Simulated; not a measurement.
Geometry relaxation of C4H8O

The run: geometry relaxation of C4H8O, SMILES CC=C(C)O. Method and program: RKS PBE-D4/def2-SVP.

The geometry: force-field start. Figures and captions count atoms from 1; the log counts them from 0 in places.

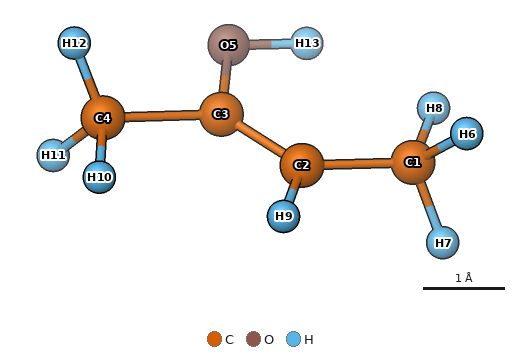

The structure as given in the input (ball-and-stick view, seen at a tilt; atoms are numbered from 1 in the order of the input).

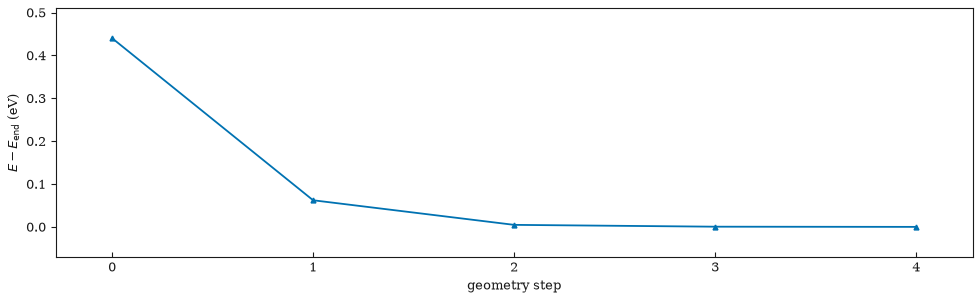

Progress of the relaxation, step by step (the first geometry is step 0 here and step 1 in the log).

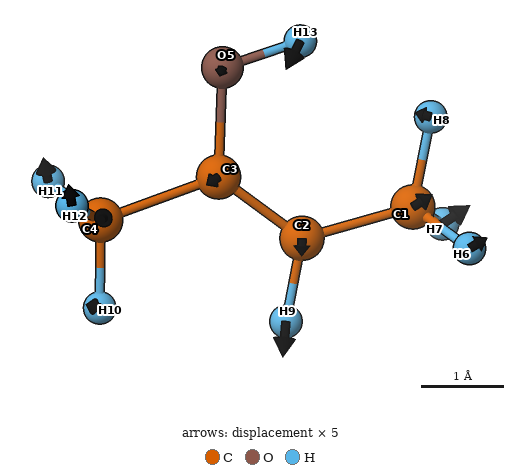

The starting structure with the displacements as black arrows, magnified 5 times (ball-and-stick view, seen at a tilt). The two geometries are laid on each other by the best rigid fit. The energy falls by 0.440 eV in 4 geometry steps. The largest force component goes from 4.5 to 0.02 eV/Å. H9 moves most after the best rigid fit: 0.092 Å. By element the largest moves are H 0.092 Å, C 0.060 Å, O 0.026 Å. Distances before and after: C4–H12 1.037 → 1.111 Å, C1–C2 1.429 → 1.500 Å, C3–C4 1.564 → 1.499 Å, O5–H13 1.023 → 0.977 Å. Among the angles that change: H11–C4–H12 112.4° → 106.6°, H10–C4–H11 104.0° → 108.9°, C3–C4–H11 106.8° → 110.4°. (Atoms are counted from 1 in the order of the input.)

The input that produced these results follows, with the program's output.

**The input**
```yaml
crystal:
  periodic: [false, false, false]
  atoms:
    - {symbol: C, position_ang: [-1.432200, 0.631200, -1.064800]}
    - {symbol: C, position_ang: [-0.517500, -0.274300, -0.444000]}
    - {symbol: C, position_ang: [0.464700, 0.002300, 0.384900]}
    - {symbol: C, position_ang: [1.466200, -1.054900, 0.954300]}
    - {symbol: O, position_ang: [0.819000, 1.259000, 0.814600]}
    - {symbol: H, position_ang: [-1.406400, 0.618800, -2.167500]}
    - {symbol: H, position_ang: [-2.474700, 0.409300, -0.783300]}
    - {symbol: H, position_ang: [-1.280800, 1.737100, -0.806900]}
    - {symbol: H, position_ang: [-0.671800, -1.296100, -0.677700]}
    - {symbol: H, position_ang: [1.123100, -2.062900, 0.624100]}
    - {symbol: H, position_ang: [1.322800, -1.071600, 2.072200]}
    - {symbol: H, position_ang: [2.450100, -0.867600, 0.685700]}
    - {symbol: H, position_ang: [0.157900, 1.935100, 0.423200]}
basis:
  gaussian: {orbitals: def2-SVP}
hamiltonian: {xc: pbe, dispersion: d4}
relax: {f_tol: 0.03, max_steps: 200}
```

Launch command:
```bash
dft run in.yaml --threads 4 --pin off --events-out ev --progress --plain --max-ram 10444MiB
```

**Output**
```
Functional definition: PBE
  name "PBE"
  cite "Perdew, Burke & Ernzerhof, Phys. Rev. Lett. 77, 3865 (1996) doi:10.1103/PhysRevLett.77.3865"
  parent pbe
  parameter kappa = 0.804
  parameter beta = 0.06672455060314922
  exchange = pbe_x(kappa = kappa, mu = beta*pi^2/3)
  correlation = pbe_c(beta = beta)
1239 factors; their error is unknown
mean field evaluation 1: about -6298.9489 eV, gradient 7.3e1 eV
mean field evaluation 2: about -6283.9988 eV, gradient 1.0e2 eV
mean field evaluation 4: about -6311.7821 eV, gradient 1.1e1 eV
mean field evaluation 8: about -6312.1072 eV, gradient 1.6e-1 eV
mean field evaluation 16: about -6312.0506 eV, gradient 3.3e-4 eV
mean field -6312.05057265 eV, -231.9635800833 hartree, gradient 2.0e-5 eV, S^2 0.000000; 0 other end points of the search recorded, 0 dependent functions left out
the calculation of the forces begins
reference -6312.05060552 eV, -231.9635812913 hartree; 20, 20 occupied and 90, 90 virtual orbitals, 1239 factors
relax step   1: F+E_penalty+E_count = -6312.27224422 eV  Δ(F+E_penalty+E_count) = +0.000e0 eV  max|allowed force component| = 4.536e0 eV/Å  Δτ_max = 0.0000 Å  (29 SCF iters, accepted)
these checks for a lower state are left out or cut short: starts, cluster_reference, orbital_swaps, neighbouring_geometries, increment
1239 factors; their error is unknown
mean field -6312.43001019 eV, -231.9775241558 hartree, gradient 2.3e-5 eV, S^2 0.000000; 0 other end points of the search recorded, 0 dependent functions left out
the calculation of the forces begins
reference -6312.43004298 eV, -231.9775253607 hartree; 20, 20 occupied and 90, 90 virtual orbitals, 1239 factors
relax step   2: F+E_penalty+E_count = -6312.65045985 eV  Δ(F+E_penalty+E_count) = -3.782e-1 eV  max|allowed force component| = 1.494e0 eV/Å  Δτ_max = 0.0833 Å  (30 SCF iters, accepted)
these checks for a lower state are left out or cut short: starts, cluster_reference, orbital_swaps, neighbouring_geometries, increment
1239 factors; their error is unknown
mean field evaluation 32: about -6312.4874 eV, gradient 8.7e-6 eV
mean field -6312.48741671 eV, -231.9796338064 hartree, gradient 8.7e-6 eV, S^2 0.000000; 0 other end points of the search recorded, 0 dependent functions left out
the calculation of the forces begins
reference -6312.48744937 eV, -231.9796350066 hartree; 20, 20 occupied and 90, 90 virtual orbitals, 1239 factors
relax step   3: F+E_penalty+E_count = -6312.70786986 eV  Δ(F+E_penalty+E_count) = -5.741e-2 eV  max|allowed force component| = 2.384e-1 eV/Å  Δτ_max = 0.0598 Å  (31 SCF iters, accepted)
these checks for a lower state are left out or cut short: starts, cluster_reference, orbital_swaps, neighbouring_geometries, increment
1239 factors; their error is unknown
mean field -6312.49147302 eV, -231.9797828731 hartree, gradient 9.5e-6 eV, S^2 0.000000; 0 other end points of the search recorded, 0 dependent functions left out
the calculation of the forces begins
reference -6312.49150566 eV, -231.9797840725 hartree; 20, 20 occupied and 90, 90 virtual orbitals, 1239 factors
relax step   4: F+E_penalty+E_count = -6312.71213266 eV  Δ(F+E_penalty+E_count) = -4.263e-3 eV  max|allowed force component| = 6.842e-2 eV/Å  Δτ_max = 0.0295 Å  (32 SCF iters, accepted)
these checks for a lower state are left out or cut short: starts, cluster_reference, orbital_swaps, neighbouring_geometries, increment
1239 factors; their error is unknown
mean field -6312.49192335 eV, -231.9797994224 hartree, gradient 9.5e-6 eV, S^2 0.000000; 0 other end points of the search recorded, 0 dependent functions left out
the calculation of the forces begins
reference -6312.49195600 eV, -231.9798006222 hartree; 20, 20 occupied and 90, 90 virtual orbitals, 1239 factors
relax step   5: F+E_penalty+E_count = -6312.71258924 eV  Δ(F+E_penalty+E_count) = -4.566e-4 eV  max|allowed force component| = 1.957e-2 eV/Å  Δτ_max = 0.0067 Å  (33 SCF iters, accepted)
1239 factors; their error is unknown
mean field evaluation 64: about -6312.4919 eV, gradient 2.3e-3 eV
mean field -6312.49192335 eV, -231.9797994224 hartree, gradient 1.9e-5 eV, S^2 0.000000; 1 other end points of the search recorded, 0 dependent functions left out
the calculation of the forces begins
reference -6312.49195600 eV, -231.9798006222 hartree; 20, 20 occupied and 90, 90 virtual orbitals, 1239 factors
Total energy: -6312.71262189 eV, -231.9879099442 hartree
Atom 0 at    -1.469671     0.677358    -1.074083 Å, force    -0.006729     0.002387    -0.007046 eV/Å
Atom 1 at    -0.525512    -0.315604    -0.462639 Å, force     0.014083    -0.016728     0.003575 eV/Å
Atom 2 at     0.492866    -0.026848     0.386741 Å, force     0.000928     0.017512     0.012637 eV/Å
Atom 3 at     1.415485    -1.046802     0.982544 Å, force    -0.000094     0.011545    -0.008850 eV/Å
Atom 4 at     0.812193     1.233954     0.815374 Å, force    -0.005177    -0.019570    -0.009890 eV/Å
Atom 5 at    -1.429311     0.663396    -2.185584 Å, force     0.002553     0.000634     0.004368 eV/Å
Atom 6 at    -2.527439     0.475402    -0.795267 Å, force     0.005239     0.000084     0.001360 eV/Å
Atom 7 at    -1.262897     1.727152    -0.768658 Å, force     0.000190     0.001150     0.000138 eV/Å
Atom 8 at    -0.667058    -1.375841    -0.723414 Å, force    -0.007645     0.007372    -0.001856 eV/Å
Atom 9 at     1.165742    -2.065794     0.635657 Å, force     0.000526    -0.002082     0.000776 eV/Å
Atom 10 at     1.359127    -1.019757     2.091342 Å, force     0.001925    -0.000826     0.001621 eV/Å
Atom 11 at     2.468946    -0.821678     0.711983 Å, force    -0.003453    -0.003467     0.001807 eV/Å
Atom 12 at     0.187929     1.860461     0.400804 Å, force    -0.002346     0.001991     0.001359 eV/Å
Dipole moment:    -0.140760     0.052753    -0.105106 e Å
```

**Trajectory as extended XYZ (Å, eV, eV/Å), 5 frames, from step=1 to step=5**
```
13
Properties=species:S:1:pos:R:3:forces:R:3 step=1 energy=-6312.27224
C    -1.4322    0.6312   -1.0648   -1.3057   2.6564  -0.5098
C    -0.5175   -0.2743   -0.4440   -0.1414  -0.6846  -0.2604
C     0.4647    0.0023    0.3849    3.1720  -0.0022   1.7586
C     1.4662   -1.0549    0.9543   -4.5364  -0.1000   0.9308
O     0.8190    1.2590    0.8146   -1.1910   1.0445  -0.6429
H    -1.4064    0.6188   -2.1675    0.0506  -0.1500  -0.3439
H    -2.4747    0.4093   -0.7833   -0.4045   0.0090   0.0174
H    -1.2808    1.7371   -0.8069   -0.0475  -0.8268  -0.0600
H    -0.6718   -1.2961   -0.6777   -0.0800  -1.6013  -0.3276
H     1.1231   -2.0629    0.6241    0.3091   0.2162  -0.1321
H     1.3228   -1.0716    2.0722    0.4682   0.1607  -0.4406
H     2.4501   -0.8676    0.6857    2.5724   0.5653  -0.6313
H     0.1579    1.9351    0.4232    1.1341  -1.2871   0.6417
13
Properties=species:S:1:pos:R:3:forces:R:3 step=2 energy=-6312.65046
C    -1.4668    0.6541   -1.0675   -0.4544   1.0933  -0.2374
C    -0.5079   -0.2906   -0.4713    0.1057  -0.3913  -0.0710
C     0.5116   -0.0059    0.3591    0.8588  -0.2301   0.9418
C     1.4336   -1.0546    0.9845   -1.4937   0.2057  -0.0879
O     0.8387    1.2466    0.8137   -0.4862   0.3456  -0.3592
H    -1.4472    0.6528   -2.1780    0.0326  -0.0703  -0.0807
H    -2.5173    0.4331   -0.7838   -0.0692  -0.0545   0.0393
H    -1.3012    1.7295   -0.7797    0.0136  -0.3393  -0.0101
H    -0.6384   -1.3395   -0.7404   -0.0094  -0.3841  -0.0355
H     1.1227   -2.0657    0.6498    0.1786   0.0918  -0.0301
H     1.3308   -1.0271    2.0962    0.1537   0.0955  -0.2107
H     2.4667   -0.8591    0.7107    0.7415   0.0718  -0.0892
H     0.1952    1.8918    0.4217    0.4285  -0.4341   0.2308
13
Properties=species:S:1:pos:R:3:forces:R:3 step=3 energy=-6312.70787
C    -1.4703    0.6749   -1.0766   -0.0883   0.0544  -0.0458
C    -0.5286   -0.3123   -0.4545   -0.0088  -0.1144   0.0525
C     0.4814   -0.0258    0.4067    0.2021   0.0156  -0.2384
C     1.4187   -1.0483    0.9803   -0.1483   0.0222   0.0270
O     0.8192    1.2357    0.8213   -0.0075  -0.1359   0.0727
H    -1.4268    0.6602   -2.1898    0.0265  -0.0247   0.0584
H    -2.5318    0.4735   -0.8058    0.0460  -0.0056   0.0023
H    -1.2721    1.7276   -0.7758    0.0221  -0.0010   0.0177
H    -0.6692   -1.3765   -0.7114    0.0010   0.0927   0.0160
H     1.1682   -2.0657    0.6238    0.0252   0.0509   0.0263
H     1.3563   -1.0286    2.0879    0.0694  -0.0452   0.0473
H     2.4704   -0.8131    0.7082   -0.0518   0.0007   0.0079
H     0.2049    1.8638    0.4006   -0.0877   0.0905  -0.0439
13
Properties=species:S:1:pos:R:3:forces:R:3 step=4 energy=-6312.71213
C    -1.4700    0.6777   -1.0739   -0.0106  -0.0258  -0.0249
C    -0.5233   -0.3152   -0.4652    0.0099  -0.0313  -0.0029
C     0.4972   -0.0261    0.3817   -0.0678   0.0221   0.0684
C     1.4147   -1.0471    0.9822    0.0534   0.0216  -0.0385
O     0.8113    1.2341    0.8172    0.0440  -0.0605  -0.0189
H    -1.4327    0.6626   -2.1861    0.0017   0.0063   0.0198
H    -2.5277    0.4761   -0.7927    0.0221  -0.0017   0.0022
H    -1.2621    1.7270   -0.7694    0.0028   0.0140   0.0006
H    -0.6665   -1.3771   -0.7217   -0.0022   0.0370  -0.0108
H     1.1662   -2.0663    0.6349   -0.0001   0.0027   0.0009
H     1.3553   -1.0184    2.0904   -0.0043  -0.0002   0.0111
H     2.4697   -0.8219    0.7149   -0.0159  -0.0173   0.0106
H     0.1882    1.8599    0.4023   -0.0330   0.0330  -0.0176
13
Properties=species:S:1:pos:R:3:forces:R:3 step=5 energy=-6312.71259
C    -1.4697    0.6774   -1.0741   -0.0067   0.0024  -0.0070
C    -0.5255   -0.3156   -0.4626    0.0141  -0.0167   0.0036
C     0.4929   -0.0268    0.3867    0.0009   0.0175   0.0126
C     1.4155   -1.0468    0.9825   -0.0001   0.0115  -0.0088
O     0.8122    1.2340    0.8154   -0.0052  -0.0196  -0.0099
H    -1.4293    0.6634   -2.1856    0.0026   0.0006   0.0044
H    -2.5274    0.4754   -0.7953    0.0052   0.0001   0.0014
H    -1.2629    1.7272   -0.7687    0.0002   0.0011   0.0001
H    -0.6671   -1.3758   -0.7234   -0.0076   0.0074  -0.0019
H     1.1657   -2.0658    0.6357    0.0005  -0.0021   0.0008
H     1.3591   -1.0198    2.0913    0.0019  -0.0008   0.0016
H     2.4689   -0.8217    0.7120   -0.0035  -0.0035   0.0018
H     0.1879    1.8605    0.4008   -0.0023   0.0020   0.0014
```

**Key numbers**

| quantity | value |
| --- | --- |
| outcome | converged |
| total energy | −6312.7126 eV |
| mean-field energy | −6312.4920 eV |
| dispersion energy | −0.2207 eV |
| SCF solution under orbital rotations | stable |
| largest force (length of the vector) at the end | 0.023 eV/Å |
| dipole moment | 0.88 D |
| hardware | 4 threads of Intel Xeon @ 2.90GHz, 163 GiB of memory available, shared host |
| wall time | 5.5 s (CPU time 19 s) |
| peak memory | 0.16 GiB |
